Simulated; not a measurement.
# Run report: Si, geometry relaxation

The run: geometry relaxation of Si (4 atoms in the cell). Method and program: DFT PBEsol, scalar-relativistic, plane waves, PAW, no spin polarisation.

The structure was made by swapping elements on the sites of another compound; it need not be a known phase. It belongs to a series of runs on one base structure; here: C -> Si on all its sites, cell and atoms relaxed. Figures and captions count atoms from 1; the log counts them from 0 in places.

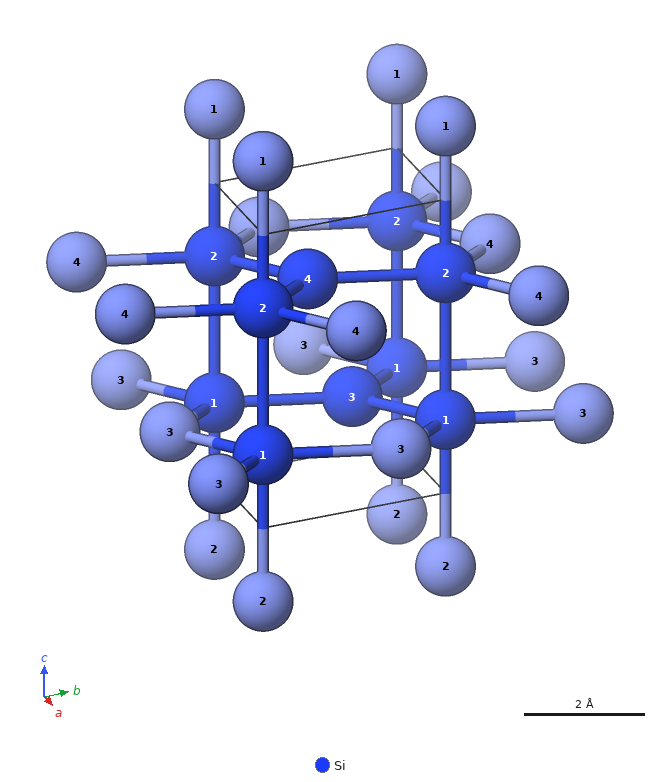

Fig. 1: The starting structure (ball-and-stick view of the cell of the calculation, seen slightly off an axis; neighbours outside the cell are drawn fainter; atoms are numbered from 1 in the order of the input). Near neighbours in the crystal (not all of them lie inside the picture): Si has 5 Si at 2.35 to 2.51 Å; Si has 3 Si at 2.35 Å.

## Input file
```yaml
crystal:
  lattice:
    - [4.0675427579, 0.0, 0.0]
    - [-2.0337713789, 3.5225953593, 0.0]
    - [0.0, 0.0, 5.0193758321]
  atoms:
    - { symbol: Si, position: [0.0, 0.0, 0.25] }
    - { symbol: Si, position: [0.0, 0.0, 0.75] }
    - { symbol: Si, position: [0.3333333333, 0.6666666667, 0.25] }
    - { symbol: Si, position: [0.6666666667, 0.3333333333, 0.75] }
basis:
  ecutwfc: 420
kpoints:
  mp_grid: { grid: [12, 12, 8] }
hamiltonian:
  xc: pbesol
scf:
  occupations: { method: gaussian, width: 0.1 }
output:
  forces: true
  stress: true
  eigenvalues: true
relax:
  adjacent_minimum: "off"
  f_tol: 0.01
  max_steps: 60
  cell: { stress_tol: 0.1 }
```

Hardware: 1 thread of Intel Xeon (Granite Rapids), 32 GiB of memory available, shared host.

Run as:
```bash
dft run input.yaml --threads 1 --pin off --max-ram 2560MiB --backend cpu --events-out ev --progress --plain --runs-dir out
```

## Log
```
Engine: dft, x86_64-unknown-linux-gnu
Pseudopotentials: kind: paw
Pseudopotential: Si, paw, valence charge 4, recommended cutoff 420 eV (normal), Si.paw
Functional definition: PBEsol
  exchange = pbesol_x
  correlation = pbesol_c
Crystal: 4 atoms, lattice volume = 71.919 Å³
Basis set: ecut = 420 eV, 1397 PW (Γ), exchange–correlation on 60×60×72 points (8 copies of the dense FFT grid, shifted against one another)
Bands: 12, of which v1, the nominal top of the filled ones, is band 8 counted from 1 (7 counted from 0)
Symmetry: 24 space group operations
Space group: P63/mmc (ITA 194), of the structure as read, at distance tolerance 4.2e-5 Å
k-points: 95 of 1152
Non-local potential: Si, projectors of the file, l = 0: 2, l = 1: 2, l = 2: 2
PAW form: soft (Blöchl's): semilocal exchange-correlation on the pseudo side does not see the compensation charge
PAW frozen core: Si, regenerated for the run's functional, and the local potential with it (the file was generated under x = pbe(κ = 0.804, μ = 0.2195149727645171), c = pbe(β = 0.06672455060314922))
PAW one-centre angular grid: Si, 110 points (default); XC on 64 Gauss nodes
Initial density: superposition of atomic densities (neutral atoms: chi_scale 0, normalization atom), corrected by the library's trained network
Initial wavefunctions: pseudopotential atomic-orbital guess
Functional: x = pbesol(κ = 0.804, μ = 0.12345679012345678), c = pbesol(β = 0.046)
SCF iter   1: F=—  HF=-2484.010781 eV  |F-HF|=—  |Δ(HF+E_count)|=         —  Δρ=2.18e-3  dr2=3.00e-3  ethr=1.77e-3  ⟨swp⟩=5.7  Hψ=7768  notcnv=0
preconditioner: auto → none  [metal: Δε(μ)=0.034 eV  Ē_g=7.501 eV  σ=0.100 eV  W_gap=0.19  n_scr=8 (ndim 8)  ℏωp=17.5 eV  f_vac=0.000  D(μ)=1.70/eV (n_scr^D=8)  sad-step TF]
SCF iter   2: F=—  HF=-2484.010878 eV  |F-HF|=—  |Δ(HF+E_count)|=   9.67e-5  Δρ=1.31e-3  dr2=1.14e-3  ethr=1.88e-5  ⟨swp⟩=1.9  Hψ=2125  notcnv=0
SCF iter   3: F=—  HF=-2484.010732 eV  |F-HF|=—  |Δ(HF+E_count)|=   1.46e-4  Δρ=9.13e-5  dr2=5.80e-6  ethr=7.14e-6  ⟨swp⟩=2.2  Hψ=1891  notcnv=0
SCF iter   4: F=—  HF=-2484.010710 eV  |F-HF|=—  |Δ(HF+E_count)|=   2.20e-5  Δρ=2.26e-5  dr2=3.47e-7  ethr=3.62e-8  ⟨swp⟩=2.8  Hψ=2032  notcnv=0
iter 5 did not close the SCF: its close was put off for the readings that it lacked (scf_convergence_deferred on its scf_iter line)
SCF iter   5: F=-2484.010710 eV  HF=-2484.010710 eV  |F-HF|=2.36e-9  |Δ(HF+E_count)|=   9.92e-8  Δρ=4.79e-6  dr2=1.05e-8  ethr=2.17e-9  ⟨swp⟩=2.2  Hψ=1902  notcnv=0
SCF iter   6: F=-2484.010710 eV  HF=-2484.010710 eV  |F-HF|=1.79e-10  |Δ(HF+E_count)|=   1.55e-9  Δρ=1.07e-6  dr2=5.46e-10  ethr=6.58e-11  ⟨swp⟩=2.3  Hψ=3557  notcnv=0
SCF 1 converged in 6 iterations: F = -2484.010710 eV  dr2 = 5.46e-10
  greatest PAW one-centre occupation: 0.677 electrons in one spin orbital (limit 2), on the Si atom at site 3 (counted from 0), in its partial waves of l = 0
relax step   1: F+E_penalty+E_count = -2484.01070979 eV  Δ(F+E_penalty+E_count) = +0.000e0 eV  max|allowed force component| = 1.076e-16 eV/Å  Δτ_max = 0.0000 Å  P = -0.006 GPa  Ω = 71.919 Å³  (6 SCF iters, dr2 threshold 1.00e-7 eV, accepted)
Initial density: handed on by an earlier stage of this run
Initial wavefunctions: pseudopotential atomic-orbital guess (no wavefunctions were taken with the density)
iter 1 solved again at ethr=3.96e-8 eV; its pass at ethr=3.10e-3 eV (dr2=6.33e-6 eV) is discarded
SCF iter   1: F=—  HF=-2484.010730 eV  |F-HF|=—  |Δ(HF+E_count)|=         —  Δρ=1.07e-6  dr2=6.10e-10  ethr=3.96e-8  ⟨swp⟩=3.1  Hψ=11325  notcnv=0
eigensolver tolerance schedule: the retry pair's looser diagonalisation over-reported the residual by 10376.15 of it (diagonalisation noise at 0.15 of the residual, at the tolerance the schedule requests for it); recorded, not acted on — ethr = c·dr2/N_el stays at c = 1.0e-1
preconditioner: auto → none  [metal: Δε(μ)=0.032 eV  Ē_g=7.501 eV  σ=0.100 eV  W_gap=0.18  n_scr=8 (ndim 8)  ℏωp=17.5 eV  f_vac=0.000  D(μ)=1.71/eV (n_scr^D=8)]
SCF iter   2: F=—  HF=-2484.010710 eV  |F-HF|=—  |Δ(HF+E_count)|=   2.03e-5  Δρ=8.11e-7  dr2=3.06e-10  ethr=3.81e-12  ⟨swp⟩=3.1  Hψ=2655  notcnv=0
iter 3 did not close the SCF: its close was put off for the readings that it lacked (scf_convergence_deferred on its scf_iter line)
SCF iter   3: F=-2484.010710 eV  HF=-2484.010710 eV  |F-HF|=7.73e-12  |Δ(HF+E_count)|=  4.82e-11  Δρ=4.09e-7  dr2=6.21e-11  ethr=1.91e-12  ⟨swp⟩=1.0  Hψ=1140  notcnv=0
iter 4 did not close the SCF: its close was put off for the readings that it lacked (scf_convergence_deferred on its scf_iter line)
SCF iter   4: F=-2484.010710 eV  HF=-2484.010710 eV  |F-HF|=1.36e-12  |Δ(HF+E_count)|=  2.73e-12  Δρ=4.97e-8  dr2=1.54e-12  ethr=1.00e-12  ⟨swp⟩=1.0  Hψ=1140  notcnv=0
iter 5 did not close the SCF: its close was put off for the readings that it lacked (scf_convergence_deferred on its scf_iter line)
SCF iter   5: F=-2484.010710 eV  HF=-2484.010710 eV  |F-HF|=0.00e0  |Δ(HF+E_count)|=  9.09e-13  Δρ=1.63e-8  dr2=1.72e-13  ethr=1.00e-12  ⟨swp⟩=1.0  Hψ=1140  notcnv=0
iter 6 did not close the SCF: its close was put off for the readings that it lacked (scf_convergence_deferred on its scf_iter line)
SCF iter   6: F=-2484.010710 eV  HF=-2484.010710 eV  |F-HF|=4.55e-13  |Δ(HF+E_count)|=  4.55e-13  Δρ=8.68e-9  dr2=4.12e-14  ethr=1.00e-12  ⟨swp⟩=1.0  Hψ=1140  notcnv=0
SCF iter   7: F=-2484.010710 eV  HF=-2484.010710 eV  |F-HF|=9.09e-13  |Δ(HF+E_count)|=  4.55e-13  Δρ=3.25e-9  dr2=4.73e-15  ethr=1.00e-12  ⟨swp⟩=1.0  Hψ=2680  notcnv=0
SCF 2 converged in 7 iterations: F = -2484.010710 eV  dr2 = 4.73e-15
relax step   2: F+E_penalty+E_count = -2484.01070979 eV  Δ(F+E_penalty+E_count) = -7.321e-11 eV  max|allowed force component| = 6.708e-17 eV/Å  Δτ_max = 0.0000 Å  P = -0.006 GPa  Ω = 71.919 Å³  stress off target by 1.09e-2 GPa  SCF on the basis re-selected at this cell (its energy is not comparable with the rows above)  (7 SCF iters)
```

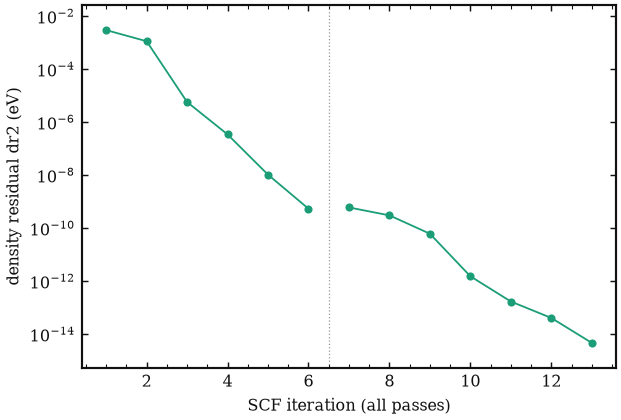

Fig. 2: Convergence of the self-consistent field: density residual dr2 against the SCF iteration. The dotted lines part the SCF passes of the relaxation: geometry steps, rejected trials and re-solves on a re-selected basis. The passes take 6 and 7 iterations.

```
basis re-selected at this cell: Δ(F+E_penalty+E_count) = -7.321e-11 eV, ΔP = -0.000 GPa vs the last step (what re-selecting the basis moved, of the pressure what is left beyond the Pulay correction that the steps carried, after the strain that the cell walked since its last selection, with what the two solves' SCF thresholds leave and, on support functions, any second-order correction that the steps lacked; it is no measure of the basis error at this ecutwfc). This SCF's stress stands 1.09e-2 GPa from its target on what of the cell is left free (relax.cell.stress_tol is 1.00e-1 GPa) and its largest allowed force component is 6.71e-17 eV/Å (relax.f_tol is 1.00e-2 eV/Å): within both
SCF converged after 7 iterations
Free energy (F): -2484.010710 eV
Harris-Foulkes:  -2484.010710 eV  (|F-HF|=9.09e-13)
Internal energy: -2484.002178 eV  (E = F + TS)
E sigma→0 (E₀):  -2484.006444 eV
Entropy (-TS):   -0.008532 eV (-2.133 meV/atom)
Fermi energy:    7.667448 eV
--- Per-component energies (eV) ---
  E_band       = 36.818634
  E_kinetic    = 160.566753
  E_local      = -66.190511  (includes V_loc(G=0)·N_el)
  E_nonlocal   = 103.711129
  E_hartree    = 17.640673
  E_xc         = -219.348653
  E_vxc        = -187.981461  (∫ρ·V_xc dr)
  E_paw        = -1994.396253  (= ΣΔE_a)
  E_vpaw       = -8.568646  (= ΣTr[D̂ρ^β])
  E_aug_tail   = 0.000025  (compensation charges beyond the density's cutoff)
  E_ewald      = -486.111584
  E_core_change = 0.126243  (= ΣΔE_core)
  E_smearing   = -0.008532  (= −TS)
  E_closure    = -0.000000  (closes the sum)
  Σ components = -2484.010710   (vs F -2484.010710, Δ=0.00e0)
--- Forces (eV/Å), atoms counted from 1 ---
  atom   1  Si    -0.00000000    -0.00000000     0.00000000
  atom   2  Si     0.00000000     0.00000000     0.00000000
  atom   3  Si    -0.00000000    -0.00000000     0.00000000
  atom   4  Si     0.00000000     0.00000000     0.00000000
  max |Σ_I F_I| component: 2.78e-17 eV/Å
--- Stress (GPa, compression-positive) ---
       -0.010882      -0.000000       0.000000
       -0.000000      -0.010882       0.000000
        0.000000       0.000000       0.002269
  P = ⅓ Tr σ = -0.0065 GPa (-0.065 kbar)
--- Band table (eV; the first three rows and the last of 95) ---
  k-point 0: bands = ["-5.2281", "-0.9161", "1.5859", "4.7593", "4.7593", "5.6675", "6.1226", "6.1226", "8.6876", "9.9357", "9.9357", "10.2418"]
  k-point 1: bands = ["-5.1427", "-1.4119", "2.2118", "4.8207", "4.8207", "5.7280", "6.1128", "6.1128", "8.5799", "9.6940", "9.6940", "10.2493"]
  k-point 2: bands = ["-4.8877", "-2.2946", "3.4678", "4.9986", "4.9986", "5.8943", "6.0520", "6.0520", "8.2632", "9.3018", "9.3018", "10.1570"]
  k-point 94: bands = ["-1.2334", "-1.2334", "-0.5564", "-0.5564", "2.1969", "2.1969", "9.0200", "9.0200", "9.1272", "9.1272", "11.9633", "11.9633"]
--- Relaxed structure (1 steps of the walk, 1 accepted, 1 SCFs on fresh bases) ---
  F+E_penalty+E_count = -2484.01070979 eV   max|allowed force component| = 6.708e-17 eV/Å   (the final SCF, on the basis selected at the relaxed cell)
  cell:  # Å, volume = 71.9192 Å³
    - [4.067542757887981, -2.8867727699474737e-11, 0.0]
    - [-2.033771378918991, 3.5225953593248422, 0.0]
    - [0.0, 0.0, 5.0193758321]
  atoms:
    - { symbol: Si, position: [0.0, 0.0, 0.24999999999999997] }
    - { symbol: Si, position: [0.0, 0.0, 0.7499999999999999] }
    - { symbol: Si, position: [0.3333333333333334, 0.6666666666666667, 0.24999999999999997] }
    - { symbol: Si, position: [0.6666666666666669, 0.3333333333333333, 0.7499999999999999] }
```

## Trajectory as extended XYZ (Å, eV, eV/Å), 2 frames, from step=1 to step=2
```
4
Lattice="4.0675 0.0000 0.0000 -2.0338 3.5226 0.0000 0.0000 0.0000 5.0194" Properties=species:S:1:pos:R:3:forces:R:3 step=1 energy=-2484.01071 pressure_GPa=-0.01
Si    0.0000    0.0000    1.2548    0.0000   0.0000   0.0000
Si    0.0000    0.0000    3.7645    0.0000   0.0000   0.0000
Si    0.0000    2.3484    1.2548    0.0000   0.0000   0.0000
Si    2.0338    1.1742    3.7645    0.0000   0.0000   0.0000
4
Lattice="4.0675 0.0000 0.0000 -2.0338 3.5226 0.0000 0.0000 0.0000 5.0194" Properties=species:S:1:pos:R:3:forces:R:3 step=2 energy=-2484.01071 pressure_GPa=-0.01
Si    0.0000    0.0000    1.2548    0.0000   0.0000   0.0000
Si    0.0000    0.0000    3.7645    0.0000   0.0000   0.0000
Si    0.0000    2.3484    1.2548    0.0000   0.0000   0.0000
Si    2.0338    1.1742    3.7645    0.0000   0.0000   0.0000
```

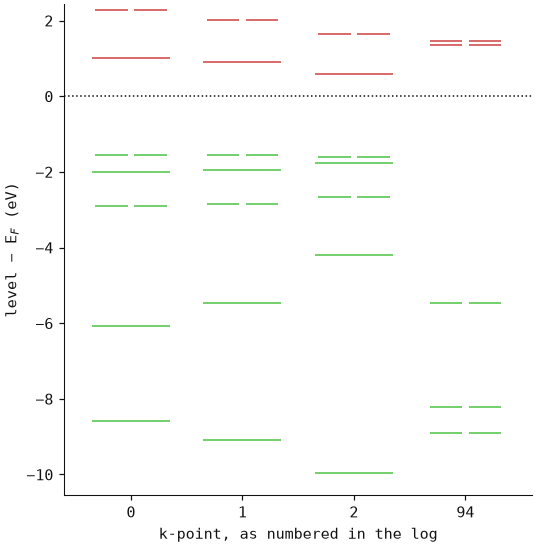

Fig. 3: Kohn–Sham levels near the Fermi level (dotted) at the few k-points that the log prints; levels within 0.02 eV of each other stand side by side. The system is metallic on the full mesh.

## Results in brief

| quantity | value |
| --- | --- |
| outcome | converged |
| space group (tolerance 0.01 Å) | P6₃/mmc (194) |
| electrons treated | 16 |
| free energy | −2484.0107 eV |
| Fermi energy | 7.667 eV |
| gap on the k-point mesh | none (metallic) |
| pressure | −0.01 GPa |
| final volume | 71.92 Å³ |
| largest force (length of the vector) at the end | under 0.001 eV/Å |
| final cell | a = 4.068 Å, b = 4.068 Å, c = 5.019 Å, α = 90.00°, β = 90.00°, γ = 120.00° |
| wall time | 5.8 s |
| peak memory | 0.44 GiB |
